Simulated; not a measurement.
# Molecular dynamics, with input and output: CH5BrSSi (part 1 of 2)

The run: molecular dynamics of CH5BrSSi. Method and program: RKS BLYP/def2-SVP.

The geometry comes from this level: PBE0-D4/def2-TZVP.

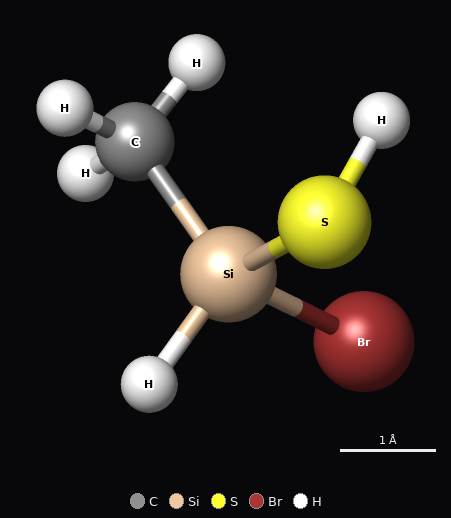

**Figure 1.** The starting structure (ball-and-stick view, seen at a tilt). Bond lengths as drawn: Br–Si 2.23 Å, C–H 1.09 Å, C–Si 1.86 Å, H–S 1.34 Å, H–Si 1.48 Å and S–Si 2.13 Å.

The input:
```yaml
crystal:
  periodic: [false, false, false]
  atoms:
    - {symbol: C, position_ang: [-0.493966, 1.022669, -0.355609]}
    - {symbol: Si, position_ang: [-0.176371, -0.631415, 0.423894]}
    - {symbol: S, position_ang: [1.850892, -0.890617, 1.013772]}
    - {symbol: Br, position_ang: [-0.815123, -2.200630, -1.027871]}
    - {symbol: H, position_ang: [-1.549686, 1.119526, -0.618244]}
    - {symbol: H, position_ang: [-0.224410, 1.819869, 0.340958]}
    - {symbol: H, position_ang: [0.097455, 1.139008, -1.266162]}
    - {symbol: H, position_ang: [-0.950161, -0.844323, 1.667569]}
    - {symbol: H, position_ang: [2.349871, -0.580286, -0.195409]}
basis:
  gaussian: {orbitals: def2-SVP}
hamiltonian: {xc: {name: BLYP}}
md: {timestep: 0.5 fs, n_steps: 20, ensemble: nvt_nose_hoover, temperature: 500, initial_velocities: maxwell_boltzmann, seed: 932}
```

Run on 4 threads of Arm Neoverse V2, 23 GiB of memory available, shared host.

Command:
```bash
dft run in.yaml --threads 4 --pin off --events-out ev --progress --plain --max-ram 10444MiB
```

The program's output:
```
Functional definition: BLYP
  name "BLYP"
  cite "Becke, Phys. Rev. A 38, 3098 (1988) doi:10.1103/PhysRevA.38.3098"
  cite "Lee, Yang & Parr, Phys. Rev. B 37, 785 (1988) doi:10.1103/PhysRevB.37.785"
  parameter beta = 0.0042
  parameter a = 0.04918
  parameter b = 0.132
  parameter c = 0.2533
  parameter d = 0.349
  exchange = b88_x(beta = beta)
  correlation = lyp_c(a = a, b = b, c = c, d = d)
1194 factors; their error is unknown
mean field evaluation 1: about -89856.9919 eV, gradient 5.5e1 eV
mean field evaluation 2: about -89846.2869 eV, gradient 7.7e1 eV
mean field evaluation 4: about -89864.5000 eV, gradient 5.4e0 eV
mean field evaluation 8: about -89864.4703 eV, gradient 1.5e-1 eV
mean field evaluation 16: about -89864.4703 eV, gradient 2.2e-5 eV
mean field -89864.47032223 eV, -3302.4583720161 hartree, gradient 2.2e-5 eV, S^2 0.000000; 0 other end points of the search recorded, 0 dependent functions left out
the calculation of the forces begins
reference -89864.47065441 eV, -3302.4583842238 hartree; 38, 38 occupied and 69, 69 virtual orbitals, 1194 factors
md step     0: t =     0.00 fs  T =   500.0 K  F+E_penalty+E_count = -89864.47032223 eV  E_kin = 0.452410 eV  conserved = -89864.01791223 eV  (27 SCF iters)
these checks for a lower state are left out or cut short: starts, cluster_reference, orbital_swaps, neighbouring_geometries, increment
1194 factors; their error is unknown
mean field -89864.46176819 eV, -3302.4580576609 hartree, gradient 1.6e-5 eV, S^2 0.000000; 0 other end points of the search recorded, 0 dependent functions left out
[... from here on the field's lines of each further geometry are left out, up to the last ...]
md step     1: t =     0.50 fs  T =   490.8 K  F+E_penalty+E_count = -89864.46176819 eV  E_kin = 0.444052 eV  conserved = -89864.01771605 eV  (29 SCF iters)
md step     2: t =     1.00 fs  T =   463.2 K  F+E_penalty+E_count = -89864.43633822 eV  E_kin = 0.419092 eV  conserved = -89864.01724646 eV  (28 SCF iters)
md step     3: t =     1.50 fs  T =   424.7 K  F+E_penalty+E_count = -89864.40097485 eV  E_kin = 0.384267 eV  conserved = -89864.01671065 eV  (28 SCF iters)
md step     4: t =     2.00 fs  T =   384.0 K  F+E_penalty+E_count = -89864.36374258 eV  E_kin = 0.347441 eV  conserved = -89864.01630848 eV  (29 SCF iters)
md step     5: t =     2.50 fs  T =   347.8 K  F+E_penalty+E_count = -89864.33079067 eV  E_kin = 0.314666 eV  conserved = -89864.01614024 eV  (28 SCF iters)
md step     6: t =     3.00 fs  T =   319.0 K  F+E_penalty+E_count = -89864.30479264 eV  E_kin = 0.288646 eV  conserved = -89864.01617390 eV  (30 SCF iters)
md step     7: t =     3.50 fs  T =   297.4 K  F+E_penalty+E_count = -89864.28532618 eV  E_kin = 0.269071 eV  conserved = -89864.01629857 eV  (30 SCF iters)
md step     8: t =     4.00 fs  T =   280.9 K  F+E_penalty+E_count = -89864.27048373 eV  E_kin = 0.254141 eV  conserved = -89864.01640576 eV  (30 SCF iters)
md step     9: t =     4.50 fs  T =   267.6 K  F+E_penalty+E_count = -89864.25851264 eV  E_kin = 0.242155 eV  conserved = -89864.01644496 eV  (30 SCF iters)
md step    10: t =     5.00 fs  T =   256.8 K  F+E_penalty+E_count = -89864.24863574 eV  E_kin = 0.232324 eV  conserved = -89864.01642842 eV  (30 SCF iters)
md step    11: t =     5.50 fs  T =   248.3 K  F+E_penalty+E_count = -89864.24094051 eV  E_kin = 0.224689 eV  conserved = -89864.01640195 eV  (31 SCF iters)
md step    12: t =     6.00 fs  T =   242.6 K  F+E_penalty+E_count = -89864.23574301 eV  E_kin = 0.219522 eV  conserved = -89864.01640933 eV  (30 SCF iters)
md step    13: t =     6.50 fs  T =   239.5 K  F+E_penalty+E_count = -89864.23294145 eV  E_kin = 0.216702 eV  conserved = -89864.01647174 eV  (29 SCF iters)
md step    14: t =     7.00 fs  T =   238.1 K  F+E_penalty+E_count = -89864.23169906 eV  E_kin = 0.215399 eV  conserved = -89864.01658012 eV  (29 SCF iters)
md step    15: t =     7.50 fs  T =   236.7 K  F+E_penalty+E_count = -89864.23057263 eV  E_kin = 0.214206 eV  conserved = -89864.01670092 eV  (29 SCF iters)
md step    16: t =     8.00 fs  T =   233.9 K  F+E_penalty+E_count = -89864.22801042 eV  E_kin = 0.211615 eV  conserved = -89864.01678825 eV  (30 SCF iters)
md step    17: t =     8.50 fs  T =   228.4 K  F+E_penalty+E_count = -89864.22302484 eV  E_kin = 0.206679 eV  conserved = -89864.01680172 eV  (30 SCF iters)
md step    18: t =     9.00 fs  T =   220.6 K  F+E_penalty+E_count = -89864.21576557 eV  E_kin = 0.199561 eV  conserved = -89864.01672817 eV  (28 SCF iters)
md step    19: t =     9.50 fs  T =   211.8 K  F+E_penalty+E_count = -89864.20768373 eV  E_kin = 0.191683 eV  conserved = -89864.01659460 eV  (30 SCF iters)
the calculation of the forces begins
reference -89864.20142133 eV, -3302.4484900906 hartree; 38, 38 occupied and 69, 69 virtual orbitals, 1194 factors
1194 factors; their error is unknown
mean field evaluation 192: about -89864.2011 eV, gradient 7.8e-5 eV
mean field -89864.20109021 eV, -3302.4484779220 hartree, gradient 1.7e-5 eV, S^2 0.000000; 1 other end points of the search recorded, 0 dependent functions left out
the calculation of the forces begins
reference -89864.20142133 eV, -3302.4484900906 hartree; 38, 38 occupied and 69, 69 virtual orbitals, 1194 factors
md step    20: t =    10.00 fs  T =   204.8 K  F+E_penalty+E_count = -89864.20109021 eV  E_kin = 0.185294 eV  conserved = -89864.01646291 eV  (27 SCF iters)
```

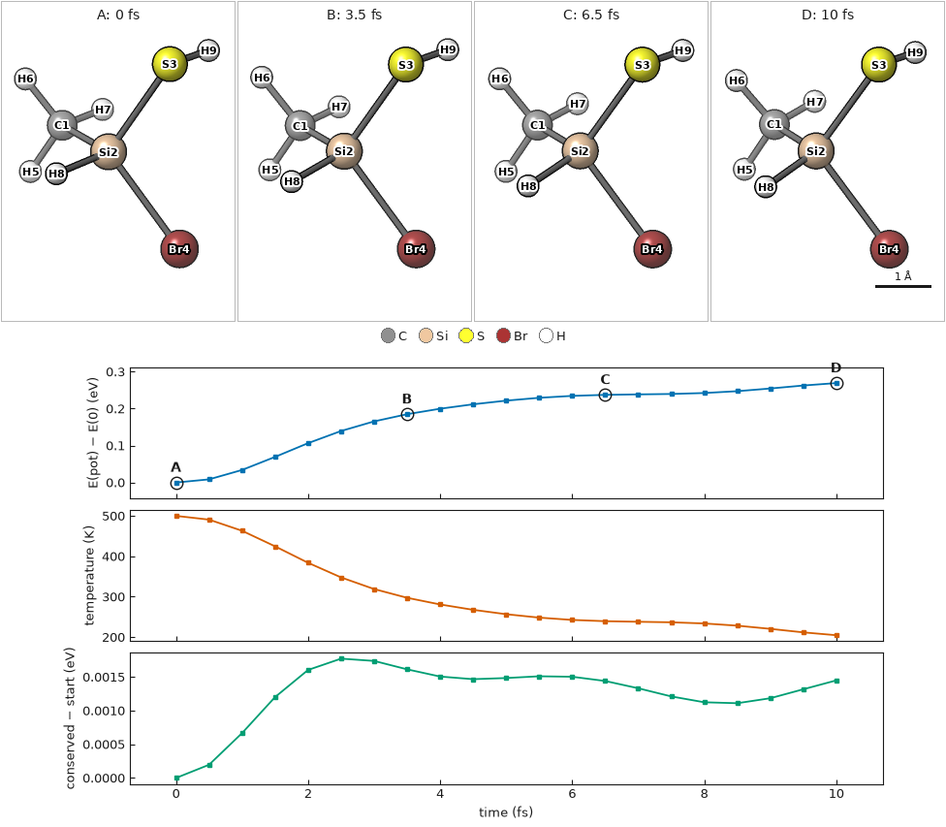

**Figure 2.** Frames of the molecular dynamics (ball-and-stick, seen at a tilt) above the curves, on which the letters mark them. The trajectory kept here has 21 frames over 10 fs. The temperature starts at 500 K, ranges from 205 to 500 K and averages 233 K over the second half. The potential energy ends 0.269 eV above its first value. The conserved quantity stays within 0.0018 eV. After an unweighted best fit of the last frame on the first, the root-mean-square displacement is 0.10 Å.

```
Total energy: -89864.20142133 eV, -3302.4484900906 hartree
Atom 0 at    -0.439462     0.977642    -0.340497 Å, force    -0.469156     1.197346    -1.069552 eV/Å
Atom 1 at    -0.181966    -0.613763     0.464516 Å, force    -0.988414    -1.560698    -0.530293 eV/Å
Atom 2 at     1.834242    -0.872488     0.984284 Å, force     0.365691    -0.699342     2.690302 eV/Å
Atom 3 at    -0.814692    -2.205660    -1.031653 Å, force    -0.051931    -0.316919    -0.342683 eV/Å
Atom 4 at    -1.469421     1.148333    -0.731174 Å, force     0.147232    -0.112779     0.187259 eV/Å
Atom 5 at    -0.209866     1.725408     0.411756 Å, force     0.057989     0.841916     0.481639 eV/Å
Atom 6 at     0.260244     1.148175    -1.183073 Å, force     0.038240    -0.109407    -0.012962 eV/Å
Atom 7 at    -1.149086    -0.931132     1.540162 Å, force     0.239485     0.226467     0.566263 eV/Å
Atom 8 at     2.293007    -0.570187    -0.183175 Å, force     0.660863     0.533417    -1.969973 eV/Å
Dipole moment:     0.088156     0.495051     0.019560 e Å
```

Trajectory as extended XYZ (Å, eV, eV/Å), 21 frames, from step=0 to step=20:
```
9
Properties=species:S:1:pos:R:3:forces:R:3 step=0 time_fs=0.0 energy=-89864.47032 temperature=500.0
C    -0.4940    1.0227   -0.3556   -0.0113   0.0114   0.0445
Si   -0.1764   -0.6314    0.4239   -0.2084  -0.0286   0.2279
S     1.8509   -0.8906    1.0138    0.4881  -0.1715   0.6909
Br   -0.8151   -2.2006   -1.0279   -0.2451  -0.5156  -0.4751
H    -1.5497    1.1195   -0.6182   -0.5295   0.0816  -0.1442
H    -0.2244    1.8199    0.3410    0.1245   0.4292   0.3317
H     0.0975    1.1390   -1.2662    0.2843   0.0824  -0.4645
H    -0.9502   -0.8443    1.6676   -0.1328  -0.0037   0.2441
H     2.3499   -0.5803   -0.1954    0.2302   0.1148  -0.4553
9
Properties=species:S:1:pos:R:3:forces:R:3 step=1 time_fs=0.5 energy=-89864.46177 temperature=490.8
C    -0.4918    1.0175   -0.3550    0.3411   0.2984   0.4383
Si   -0.1759   -0.6297    0.4256   -0.3260  -0.1789   0.2663
S     1.8491   -0.8898    1.0126    0.7146  -0.0651   0.2826
Br   -0.8151   -2.2008   -1.0279   -0.2321  -0.5051  -0.4724
H    -1.5327    1.1206   -0.6253   -0.9483   0.1136  -0.2082
H    -0.2190    1.8182    0.3510    0.0316   0.2172   0.1357
H     0.0995    1.1412   -1.2579    0.4314   0.0830  -0.6148
H    -0.9691   -0.8539    1.6623   -0.0391   0.0351   0.1763
H     2.3563   -0.5750   -0.2144    0.0267   0.0017  -0.0040
9
Properties=species:S:1:pos:R:3:forces:R:3 step=2 time_fs=1.0 energy=-89864.43634 temperature=463.2
C    -0.4896    1.0125   -0.3542    0.6581   0.5884   0.7694
Si   -0.1755   -0.6280    0.4274   -0.4486  -0.3324   0.3109
S     1.8475   -0.8890    1.0114    0.9221   0.0297  -0.0809
Br   -0.8150   -2.2009   -1.0280   -0.2191  -0.4945  -0.4693
H    -1.5179    1.1219   -0.6329   -1.2972   0.1444  -0.2617
H    -0.2136    1.8171    0.3614   -0.0618   0.0087  -0.0620
H     0.1025    1.1436   -1.2510    0.5446   0.0793  -0.7118
H    -0.9881   -0.8634    1.6575    0.0599   0.0762   0.1034
H     2.3628   -0.5697   -0.2335   -0.1580  -0.0998   0.4019
9
Properties=species:S:1:pos:R:3:forces:R:3 step=3 time_fs=1.5 energy=-89864.40097 temperature=424.7
C    -0.4873    1.0075   -0.3533    0.8951   0.8735   0.9943
Si   -0.1751   -0.6264    0.4292   -0.5731  -0.4880   0.3572
S     1.8458   -0.8881    1.0102    1.1039   0.1089  -0.3846
Br   -0.8149   -2.2011   -1.0281   -0.2060  -0.4836  -0.4657
H    -1.5063    1.1235   -0.6412   -1.5266   0.1669  -0.2909
H    -0.2083    1.8160    0.3716   -0.1489  -0.1784  -0.2450
H     0.1069    1.1462   -1.2459    0.6119   0.0681  -0.7425
H    -1.0070   -0.8727    1.6529    0.1608   0.1184   0.0304
H     2.3689   -0.5647   -0.2516   -0.3171  -0.1858   0.7469
9
Properties=species:S:1:pos:R:3:forces:R:3 step=4 time_fs=2.0 energy=-89864.36374 temperature=384.0
C    -0.4847    1.0028   -0.3522    1.0179   1.1504   1.0842
Si   -0.1747   -0.6248    0.4310   -0.6960  -0.6445   0.4010
S     1.8443   -0.8873    1.0090    1.2573   0.1713  -0.6231
Br   -0.8149   -2.2012   -1.0282   -0.1930  -0.4725  -0.4616
H    -1.4983    1.1256   -0.6501   -1.6008   0.1743  -0.2837
H    -0.2034    1.8145    0.3813   -0.2246  -0.3315  -0.4013
H     0.1127    1.1490   -1.2426    0.6270   0.0471  -0.7025
H    -1.0255   -0.8817    1.6484    0.2599   0.1605  -0.0384
H     2.3743   -0.5601   -0.2678   -0.4479  -0.2550   1.0254
9
Properties=species:S:1:pos:R:3:forces:R:3 step=5 time_fs=2.5 energy=-89864.33079 temperature=347.8
C    -0.4820    0.9982   -0.3509    1.0127   1.4170   1.0299
Si   -0.1745   -0.6232    0.4329   -0.8143  -0.8004   0.4390
S     1.8429   -0.8865    1.0077    1.3823   0.2169  -0.7973
Br   -0.8149   -2.2014   -1.0283   -0.1799  -0.4614  -0.4569
H    -1.4942    1.1281   -0.6597   -1.5093   0.1619  -0.2336
H    -0.1990    1.8122    0.3900   -0.2856  -0.4435  -0.5235
H     0.1200    1.1519   -1.2409    0.5900   0.0156  -0.5963
H    -1.0434   -0.8904    1.6438    0.3543   0.2014  -0.0994
H     2.3785   -0.5561   -0.2817   -0.5502  -0.3075   1.2380
```

Run time: the run behind this (9 atoms in its input) took 23 s (wall time) on 4 threads of Arm Neoverse V2. The machine was shared, so the time is rough. The program was a development build.
